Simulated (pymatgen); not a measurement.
# From powder lines to a crystal structure

A compound of sodium and sulfur in the ratio 2 : 1, with a density of 1.85 g/cm³, gives this powder pattern with Co Kα radiation (1.7903 Å). What is its structure?

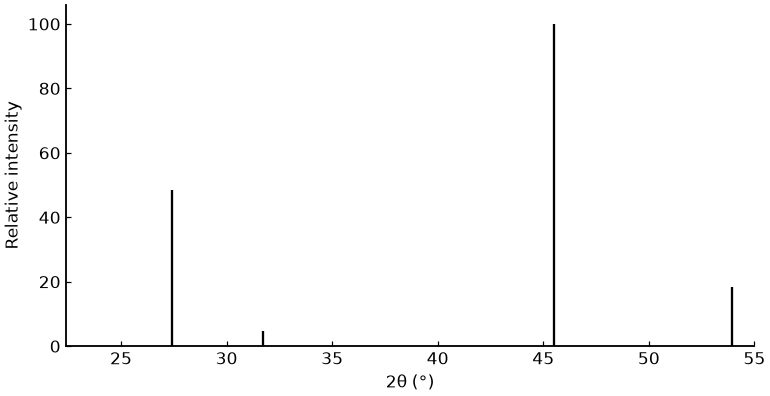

## Solution

1. With Co Kα radiation (1.7903 Å) the first four lines stand at 2θ = 27.40°, 31.74°, 45.50° and 53.93°. Their sin² θ stand to each other as 3, 4, 8 and 11, sums of three squares. Only lines with all indices odd or all even occur, so the lattice is face-centred cubic, with a = 6.547 Å.
2. A formula unit weighs 78.0 g/mol. With the density of 1.85 g/cm³ the cell holds ρa³N_A/M = 4.00 of them, so four.
3. The four sulfur atoms take the points of the face-centred lattice. Eight sodium atoms fit where a cubic cell has eight equal places of high symmetry, at the quarters of its diagonals.

Na₂S has the fluorite structure with the places of metal and nonmetal exchanged (antifluorite), space group Fm3̄m, a = 6.547 Å. Each sodium atom has four sulfur neighbours at √3a/4 = 2.83 Å. (The pattern is a simulation.)

Cost of the run (pymatgen, X-ray powder pattern, Na2S): 1.9 s of wall time on 1 thread of Arm Neoverse V1, shared host.
